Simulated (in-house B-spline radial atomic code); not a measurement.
All numbers are computed, not measured: scalar-relativistic (spin-free one-electron X2C) wB97X, spin-polarised, spherical fractional occupations, Fermi nucleus, basis-set limit (an in-house B-spline radial code). The occupation of the 5d shell is varied from Ir³⁺ ([Xe] 4f14 5d6 (high spin)) to Ir²⁺ ([Xe] 4f14 5d7 (high spin)), with spherical fractional occupations. Wanted, and plotted below: the total energy less the straight line between the end points, and the eigenvalue of 5d↓ (the dashed line is minus the energy to take the whole electron out).

The curve is convex (below the straight line), with the largest deviation among the points computed, −1.27 eV, at 0.5. The end points differ by 27.1 eV, the energy to take the electron out. The eigenvalue, which is the slope of the energy (Janak's theorem), moves from −32.3 eV at 0 to −22.1 eV at 1; for a straight line it would stay constant, and a parabola would sag by an eighth of this change, scaled to a whole electron, 1.27 eV. Convexity is the mark of the delocalisation error, which puts fractional charges too low; for p, d and f shells the spherical spreading of the fraction adds to it. Exact exchange at spherical fractional occupations leaves self-interaction in partly filled shells, which adds to the curvature.

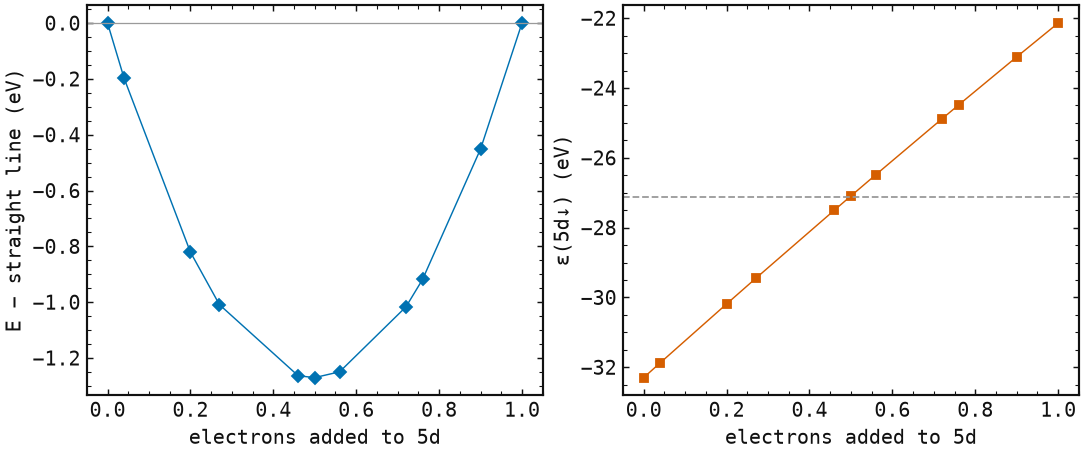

Timing: 11 timed runs behind this needed 2.1 to 2.5 s of wall time each (median 2.3 s), on one thread (processor not recorded).
